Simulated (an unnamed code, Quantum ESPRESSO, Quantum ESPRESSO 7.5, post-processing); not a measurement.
## Y(0001), 4 layers against a metal electrode

How does the Fermi level of Y(0001), 4 layers move as charge is added against a counter-electrode?

Method: plane-wave DFT, PBEsol, GBRV ultrasoft pseudopotentials (geometry by the unnamed code with PAW datasets; geometry under PBE), in Quantum ESPRESSO 7.5.

The experiments to compare with:

“Anisotropic work function of elemental crystals” (2019, arxiv:1902.07811) quotes from earlier work for Y (polycrystalline sample, no single face): work function, loosely compared (polycrystalline sample, no single face) 3.1 eV.

Report form: the programs' logs are mostly left out.

## 1. Set-up

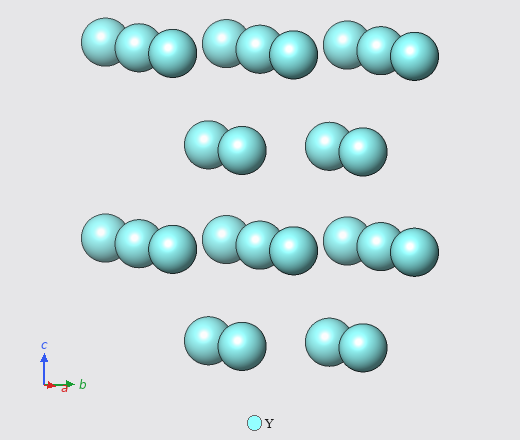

The cell as given, from the side, with the c axis up (yttrium light teal). 2×2×1 cells are drawn. Some periodic images of atoms are drawn too.

The cell holds 4 atoms: 4 Y. Cell: a = 3.650 Å, b = 3.650 Å, c = 23.601 Å, α = 90.0°, β = 90.0°, γ = 60.0°. It derives from Y. Vacuum lies along c.

Coordinates:

```xyz
4
Lattice="3.6500 0.0000 0.0000 1.8250 3.1610 0.0000 0.0000 0.0000 23.6012" Properties=species:S:1:pos:R:3
Y     3.6500    2.1073    7.5000
Y     0.0000    0.0000   10.3671
Y     3.6500    2.1073   13.2341
Y     0.0000    0.0000   16.1012
```

## 2. Geometry from the unnamed code

The geometry comes first, from a plane-wave PAW code, so that the later runs on this slab share one structure.

input.yaml reads:

```yaml
crystal:
  lattice:
    - [3.65, 0.0, 0.0]
    - [1.825, 3.1609927238, 0.0]
    - [0.0, 0.0, 23.601225]
  atoms:
    - { symbol: "Y", position: [0.6666666667, 0.6666666667, 0.3177801152] }
    - { symbol: "Y", position: [0.0, 0.0, 0.4392600384] }
    - { symbol: "Y", position: [0.6666666667, 0.6666666667, 0.5607399616] }
    - { symbol: "Y", position: [0.0, 0.0, 0.6822198848] }
kpoints:
  mp_grid: { grid: [6, 6, 1] }
hamiltonian:
  xc: pbe
scf:
  occupations: { method: fermi_dirac, width: 0.1 }
  convergence: { dr2_threshold: 1.0e-08 }
efield:
  axis: 3
  dipole_correction: true
  ramp_position: 0.97
  ramp_width: 0.04
relax:
  f_tol: 0.01
  constraints: [{ sites: [0, 1] }]
output:
  write_potential: true
  write_density: true
  volumetric_format: npy
```

Launch:

```sh
$ dft run input.yaml --threads 4 --pin off --max-ram 8192MiB --backend cpu --events-out ev --progress --plain --runs-dir out
```

Run time: 3.7 s. Hardware: 4 threads of Arm Neoverse V2, shared host; peak memory 0.51 GiB; 13 s of CPU time.

Relaxation path:

```csv
step,energy less that of the first step (eV),largest force component (eV/Å)
1,0.0000,0.2193
2,-0.0096,0.0108
3,-0.0096,0.0008
```

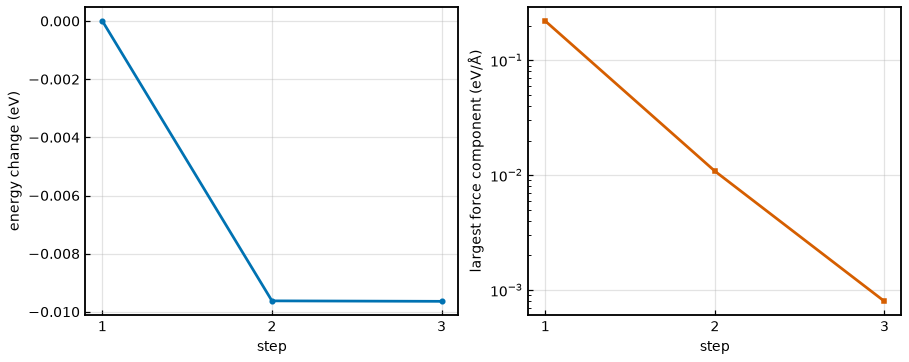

Energy and largest force along the relaxation.

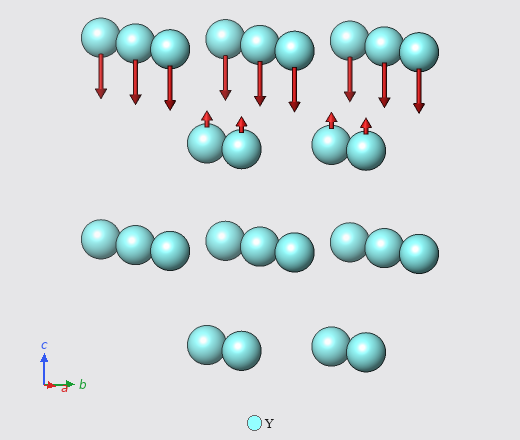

Displacements in the relaxation, exaggerated; the longest in the cell stands for 0.07 Å. 2×2×1 cells are drawn. Some periodic images of atoms are drawn too.

The atoms that moved most (Å):

```csv
atom,dx,dy,dz,length
Y4,0.000,0.000,-0.070,0.070
Y3,0.000,0.000,0.026,0.026
```

Final coordinates:

```cif
data_structure
_symmetry_space_group_name_H-M 'P 1'
_symmetry_Int_Tables_number 1
_cell_length_a 3.6500
_cell_length_b 3.6500
_cell_length_c 23.6012
_cell_angle_alpha 90.000
_cell_angle_beta 90.000
_cell_angle_gamma 60.000
_cell_volume 272.30
loop_
_atom_site_label
_atom_site_type_symbol
_atom_site_fract_x
_atom_site_fract_y
_atom_site_fract_z
_atom_site_occupancy
Y1 Y 0.66667 0.66667 0.31778 1
Y2 Y 0.00000 0.00000 0.43926 1
Y3 Y 0.66667 0.66667 0.56185 1
Y4 Y 0.00000 0.00000 0.67927 1
```

The relaxation lowers the energy by 2 meV an atom. Held were the atoms numbered 1 and 2; the forces quoted are those on the free ones.

Read from the output:

```
free energy                     : -15393.3864 eV
energy at zero smearing         : -15393.2400 eV
smearing term TS                : 0.2929 eV
Fermi energy                    : 2.934 eV
symmetry operations             : 6
work function of the upper face : 3.352 eV
work function of the lower face : 3.365 eV
dipole along the normal         : 8.24e-4 e·Å
```

## 3. Ground state: charge -0.0346 e

ESM with bc3 puts vacuum below and a metal electrode at the cell's upper end, z = c/2, which holds the counter charge and sets the zero of potential. tot_charge counts missing electrons, so a negative value adds electrons. The energies and forces that the log prints for charged cells are not used here.

Level of this step: plane-wave DFT, PBEsol, GBRV ultrasoft pseudopotentials (Quantum ESPRESSO 7.5).

q0.in reads:

```
&control
  prefix = 'q0'
  outdir = './out'
  pseudo_dir = './pseudo'
  calculation = 'scf'
  tprnfor = .true.
/
&system
  ibrav = 0
  nat = 4
  ntyp = 1
  ecutwfc = 40
  ecutrho = 200
  occupations = 'smearing'
  smearing = 'mv'
  degauss = 0.02
  assume_isolated = 'esm'
  esm_bc = 'bc3'
  tot_charge = -0.0346
/
&electrons
  conv_thr = 1e-08
  mixing_beta = 0.4
  electron_maxstep = 120
  mixing_mode = 'local-TF'
/
ATOMIC_SPECIES
  Y   88.9058  y_pbesol_v1.4.uspp.F.UPF
CELL_PARAMETERS angstrom
  3.64999999999238 0.00000000000000 0.00000000000000
  1.82499999999619 3.16099272380660 0.00000000000000
  0.00000000000000 0.00000000000000 23.60122500000000
ATOMIC_POSITIONS crystal
  Y   0.666666666667 0.666666666667 -0.117190596783
  Y   0.000000000000 0.000000000000 0.004289326417
  Y   0.666666666667 0.666666666667 0.126878134243
  Y   -0.000000000000 0.000000000000 0.244302642874
K_POINTS automatic
  6 6 1 0 0 0
```

Launch:

```sh
$ OMP_NUM_THREADS=1 mpirun -n 4 pw.x -nk 2 -in q0.in > q0.out
```

Read from the output:

```
Fermi energy                                                   : -1.676 eV
slope of the potential below                                   : -0.003049 eV/Å
vacuum line at the lower end of the cell, over the Fermi level : 3.369 eV
slope of the potential above                                   : -0.5410 eV/Å
vacuum line at the upper end of the cell, over the Fermi level : 1.675 eV
```

The potential energy, planar mean oscillates, so the rows of the table below give means over windows of 2.84 Å about each position, cut where the curve ends. Its maxima inside the range that stand out by 2 % of the span (Å: eV): -1.3: 1.07, 1.5: 0.939, 4.4: 0.746, 8.5: 3.11. Its minima: -2.7: -20.2, 0.1: -19.9, 3.0: -19.7, 5.8: -20.2.

Electrostatic potential energy of an electron; zero at the Fermi level. Table of potential energy, planar mean by z; means over each step:

```csv
z (Å),"potential energy, planar mean (eV)"
-10.38,3.37
-7.54,3.35
-4.70,0.873
-1.86,-7.32
0.98,-7.17
3.82,-7.52
6.66,-6.28
9.50,2.77
```

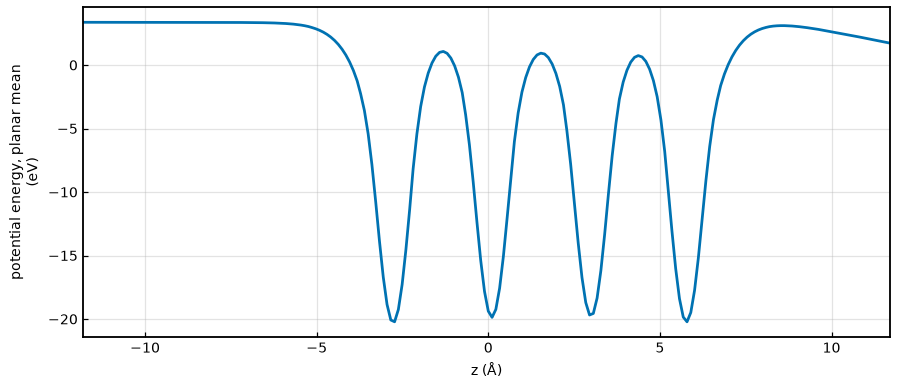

Potential energy, planar mean, plotted against z.

The run needed 70 iterations to bring the estimated error under 1e-08 Ry.

Inside the slab this potential holds the local part of the pseudopotentials, which can be repulsive at the nuclei; only its value in the vacuum has a meaning of its own.

Gauss's law asks for a slope of 180.95 q/A = -0.543 eV/Å in the gap; the run gives -0.541.

## 4. Self-consistent run: charge -0.0173 e

The charge is stepped; where the run before has converged, its density is the start.

q1.in is the input of step 3 with these lines changed:

```diff
@@ -1,3 +1,3 @@
 &control
-  prefix = 'q0'
+  prefix = 'q1'
   outdir = './out'
@@ -18,3 +18,3 @@
   esm_bc = 'bc3'
-  tot_charge = -0.0346
+  tot_charge = -0.0173
 /
@@ -25,2 +25,3 @@
   mixing_mode = 'local-TF'
+  startingpot = 'file'
 /
```

Launch:

```sh
$ cp -r out/q0.save out/q1.save
$ OMP_NUM_THREADS=1 mpirun -n 4 pw.x -nk 2 -in q1.in > q1.out
```

Hardware: 4 MPI ranks.

This step gave:

```
Fermi energy                                                   : -2.473 eV
vacuum line at the lower end of the cell, over the Fermi level : 3.362 eV
slope of the potential above                                   : -0.2706 eV/Å
vacuum line at the upper end of the cell, over the Fermi level : 2.473 eV
```

The electrode's potential over the Fermi level goes from 1.675 to 2.473 eV, the far face's from 3.369 to 3.362 eV.

## 5. SCF with pw.x

q2.in is the input of step 4 with these lines changed:

```diff
@@ -1,3 +1,3 @@
 &control
-  prefix = 'q1'
+  prefix = 'q2'
   outdir = './out'
@@ -18,3 +18,3 @@
   esm_bc = 'bc3'
-  tot_charge = -0.0173
+  tot_charge = 0.0
 /
```

Launch:

```sh
$ cp -r out/q1.save out/q2.save
$ OMP_NUM_THREADS=1 mpirun -n 4 pw.x -nk 2 -in q2.in > q2.out
```

Hardware: 4 MPI ranks.

Numbers from this step:

```
Fermi energy                                                   : -3.341 eV
vacuum line at the lower end of the cell, over the Fermi level : 3.358 eV
slope of the potential above                                   : 0.001289 eV/Å
vacuum line at the upper end of the cell, over the Fermi level : 3.341 eV
```

The run needed 39 iterations to bring the estimated error under 1e-08 Ry.

The electrode's potential over the Fermi level goes from 2.473 to 3.341 eV, the far face's from 3.362 to 3.358 eV.

## 6. Ground state: charge 0.0173 e

q3.in is the input of step 5 with these lines changed:

```diff
@@ -1,3 +1,3 @@
 &control
-  prefix = 'q2'
+  prefix = 'q3'
   outdir = './out'
@@ -18,3 +18,3 @@
   esm_bc = 'bc3'
-  tot_charge = 0.0
+  tot_charge = 0.0173
 /
```

Launch:

```sh
$ cp -r out/q2.save out/q3.save
$ OMP_NUM_THREADS=1 mpirun -n 4 pw.x -nk 2 -in q3.in > q3.out
```

Hardware: 4 MPI ranks.

Read from the output:

- Fermi energy: -4.271 eV
- vacuum line at the lower end of the cell, over the Fermi level: 3.357 eV
- slope of the potential above: 0.2739 eV/Å
- vacuum line at the upper end of the cell, over the Fermi level: 4.272 eV

The electrode's potential over the Fermi level goes from 3.341 to 4.272 eV, the far face's from 3.358 to 3.357 eV.

## 7. Ground state: charge 0.0346 e

q4.in is the input of step 6 with these lines changed:

```diff
@@ -1,3 +1,3 @@
 &control
-  prefix = 'q3'
+  prefix = 'q4'
   outdir = './out'
@@ -18,3 +18,3 @@
   esm_bc = 'bc3'
-  tot_charge = 0.0173
+  tot_charge = 0.0346
 /
```

Launch:

```sh
$ cp -r out/q3.save out/q4.save
$ OMP_NUM_THREADS=1 mpirun -n 4 pw.x -nk 2 -in q4.in > q4.out
```

Hardware: 4 MPI ranks.

Numbers from this step:

| Property | Result |
| --- | --- |
| Fermi energy | -5.250 eV |
| vacuum line at the lower end of the cell, over the Fermi level | 3.361 eV |
| slope of the potential above | 0.5469 eV/Å |
| vacuum line at the upper end of the cell, over the Fermi level | 5.253 eV |

The electrode's potential over the Fermi level goes from 4.272 to 5.253 eV, the far face's from 3.357 to 3.361 eV.

## 8. Ground state: charge 0.0692 e

q5.in is the input of step 7 with these lines changed:

```diff
@@ -1,3 +1,3 @@
 &control
-  prefix = 'q4'
+  prefix = 'q5'
   outdir = './out'
@@ -18,3 +18,3 @@
   esm_bc = 'bc3'
-  tot_charge = 0.0346
+  tot_charge = 0.0692
 /
```

Launch:

```sh
$ cp -r out/q4.save out/q5.save
$ OMP_NUM_THREADS=1 mpirun -n 4 pw.x -nk 2 -in q5.in > q5.out
```

Numbers from this step:

| Item | Value |
| --- | --- |
| Fermi energy | -7.320 eV |
| vacuum line at the lower end of the cell, over the Fermi level | 3.360 eV |
| slope of the potential above | 1.093 eV/Å |
| vacuum line at the upper end of the cell, over the Fermi level | 7.324 eV |

The electrode's potential over the Fermi level goes from 5.253 to 7.324 eV, the far face's from 3.361 to 3.360 eV.

Gauss's law asks for a slope of 180.95 q/A = 1.085 eV/Å in the gap; the run gives 1.093.

Each curve counts from the Fermi level of its own run.

The potential energy (potential at -0.0346 e) oscillates, so the rows of the table below give means over windows of 2.84 Å about each position, cut where the curve ends. Its maxima inside the range that stand out by 2 % of the span (Å: eV): -1.3: 1.07, 1.5: 0.939, 4.4: 0.746, 8.5: 3.11. Its minima: -2.7: -20.2, 0.1: -19.9, 3.0: -19.7, 5.8: -20.2.

The runs together. Potential energy against z; means over each step:

```csv
z (Å),potential at -0.0346 e (eV),potential at -0.0173 e (eV),potential at 0 e (eV),potential at 0.0173 e (eV),potential at 0.0346 e (eV),potential at 0.0692 e (eV)
-10.38,3.37,3.36,3.36,3.36,3.36,3.36
-7.54,3.35,3.35,3.35,3.35,3.35,3.35
-4.70,0.873,0.872,0.872,0.872,0.876,0.875
-1.86,-7.32,-7.33,-7.33,-7.33,-7.32,-7.32
0.98,-7.17,-7.17,-7.17,-7.17,-7.17,-7.17
3.82,-7.52,-7.52,-7.53,-7.53,-7.53,-7.53
6.66,-6.28,-6.31,-6.34,-6.36,-6.38,-6.40
9.50,2.77,2.99,3.26,3.59,3.96,4.80
```

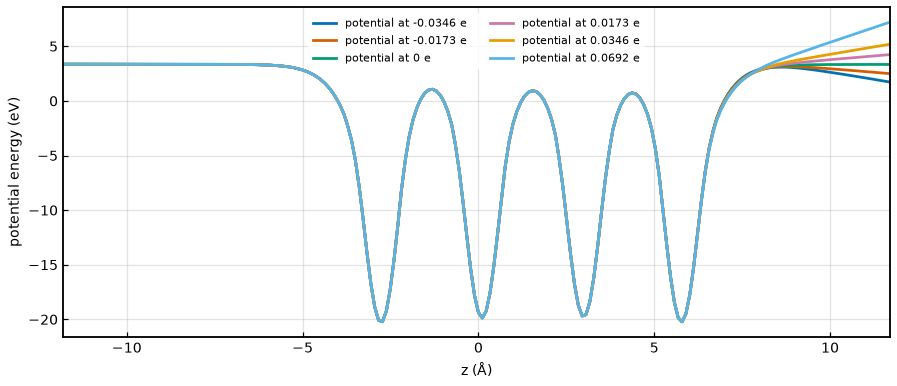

Potential energy against z.

## 9. Potential against charge, and the capacitance

Numbers from this step:

| Item | Value |
| --- | --- |
| mean capacitance (straight-line fit) | 2.538 μF/cm² |
| effective gap ε₀/C | 3.488 Å |

Electrode's potential less the Fermi level against charge of the slab:

```
charge of the slab (1e13 e/cm²)  electrode's potential less the Fermi level (eV)
                          -3.00                                             1.68
                          -1.50                                             2.47
                           0.00                                             3.34
                           1.50                                             4.27
                           3.00                                             5.25
                           6.00                                             7.32
```

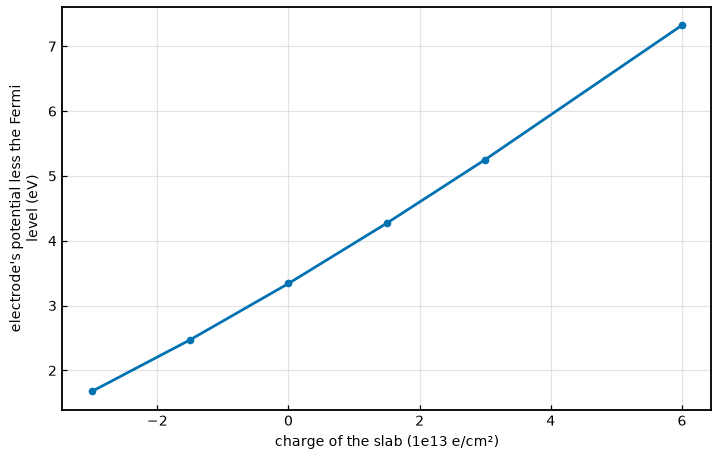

Electrode's potential less the Fermi level, plotted against charge of the slab.

Table of differential capacitance by charge of the slab:

```csv
charge of the slab (1e13 e/cm²),differential capacitance (μF/cm²)
-2.25,3.01
-0.75,2.77
0.75,2.58
2.25,2.45
4.50,2.32
```

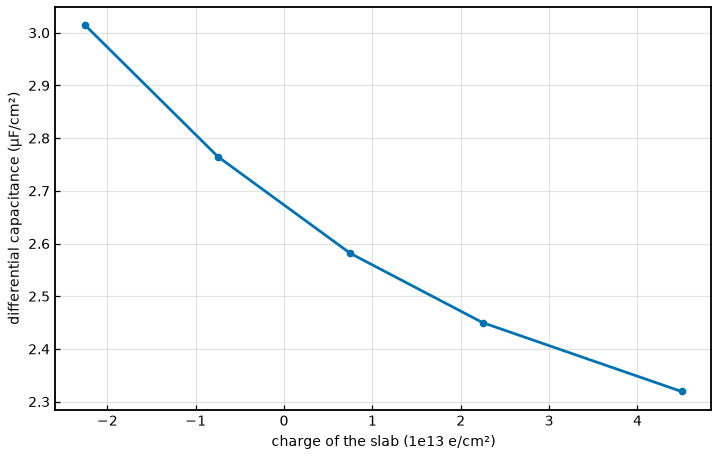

Differential capacitance, plotted against charge of the slab.

## 10. Self-consistent run: constant Fermi level -5.0 eV

GC-SCF turns the question round: the Fermi level is set (gcscf_mu, against the electrode) and the charge is found.

mu0.in is the input of step 8 with these lines changed:

```diff
@@ -1,3 +1,3 @@
 &control
-  prefix = 'q5'
+  prefix = 'mu0'
   outdir = './out'
@@ -18,10 +18,14 @@
   esm_bc = 'bc3'
-  tot_charge = 0.0692
+  lgcscf = .true.
+  gcscf_mu = -5.0
+  gcscf_conv_thr = 0.001
 /
 &electrons
-  conv_thr = 1e-08
-  mixing_beta = 0.4
-  electron_maxstep = 120
-  mixing_mode = 'local-TF'
-  startingpot = 'file'
+  conv_thr = 1e-09
+  mixing_beta = 0.2
+  electron_maxstep = 160
+  mixing_mode = 'TF'
+  diagonalization = 'rmm-davidson'
+  diago_rmm_conv = .false.
+  diago_full_acc = .true.
 /
```

Launch:

```sh
$ OMP_NUM_THREADS=1 mpirun -n 4 pw.x -nk 2 -in mu0.in > mu0.out
```

Hardware: 4 MPI ranks.

Read from the output:

```
Fermi energy                                                   : -5.000 eV
charge found by GC-SCF                                         : 0.03030 e
vacuum line at the lower end of the cell, over the Fermi level : 3.350 eV
slope of the potential above                                   : 0.4790 eV/Å
vacuum line at the upper end of the cell, over the Fermi level : 5.002 eV
```

The potential energy, planar mean oscillates, so the rows of the table below give means over windows of 1 Å about each position, cut where the curve ends. Its maxima inside the range that stand out by 2 % of the span (Å: eV): -1.3: 1.06, 1.5: 0.929, 4.4: 0.724. Its minima: -2.7: -20.2, 0.1: -19.9, 3.0: -19.7, 5.8: -20.2.

Electrostatic potential energy of an electron; zero at the Fermi level. Table of potential energy, planar mean by z; means over each step:

| z (Å) | potential energy, planar mean (eV) |
| --- | --- |
| -11 | 3.35 |
| -10 | 3.35 |
| -9 | 3.35 |
| -8 | 3.35 |
| -7 | 3.34 |
| -6 | 3.27 |
| -5 | 2.74 |
| -4 | -0.535 |
| -3 | -15.5 |
| -2 | -5.58 |
| -1 | -1.09 |
| 0 | -16.0 |
| 1 | -3.52 |
| 2 | -2.26 |
| 3 | -16.3 |
| 4 | -2.09 |
| 5 | -5.64 |
| 6 | -15.4 |
| 7 | -0.633 |
| 8 | 2.75 |
| 9 | 3.62 |
| 10 | 4.14 |
| 11 | 4.62 |

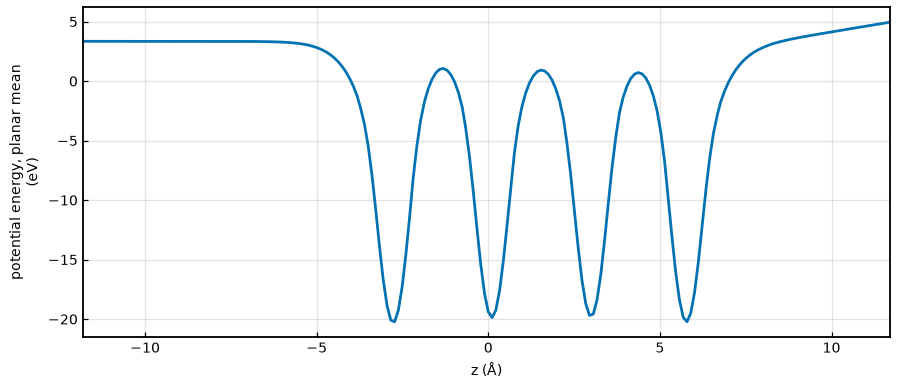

Potential energy, planar mean against z.

Gauss's law asks for a slope of 180.95 q/A = 0.475 eV/Å in the gap; the run gives 0.479.

## 11. Ground state: constant Fermi level -6.0 eV

mu1.in is the input of step 10 with these lines changed:

```diff
@@ -1,3 +1,3 @@
 &control
-  prefix = 'mu0'
+  prefix = 'mu1'
   outdir = './out'
@@ -19,3 +19,3 @@
   lgcscf = .true.
-  gcscf_mu = -5.0
+  gcscf_mu = -6.0
   gcscf_conv_thr = 0.001
```

Launch:

```sh
$ OMP_NUM_THREADS=1 mpirun -n 4 pw.x -nk 2 -in mu1.in > mu1.out
```

Numbers from this step:

| Item | Value |
| --- | --- |
| Fermi energy | -6.000 eV |
| charge found by GC-SCF | 0.04741 e |
| vacuum line at the lower end of the cell, over the Fermi level | 3.352 eV |
| slope of the potential above | 0.7491 eV/Å |
| vacuum line at the upper end of the cell, over the Fermi level | 6.003 eV |

Gauss's law asks for a slope of 180.95 q/A = 0.744 eV/Å in the gap; the run gives 0.749.

(Part 1 of 2 ends here.)

[Logs are printed without paths, hosts, clocks, repeated set-up lines and the standing remarks that a program may print on its own settings, such as how far it seeks lower states.]

[Hosts, paths, dates, database ids (printed as entryN), source tags and the programs' standing remarks are cut or masked in the printed files.]

[Maps of the electrostatic potential energy from the unnamed code leave out the sawtooth potential of an applied field or a dipole correction, so their vacuum need not be flat; planar profiles and work functions include it.]
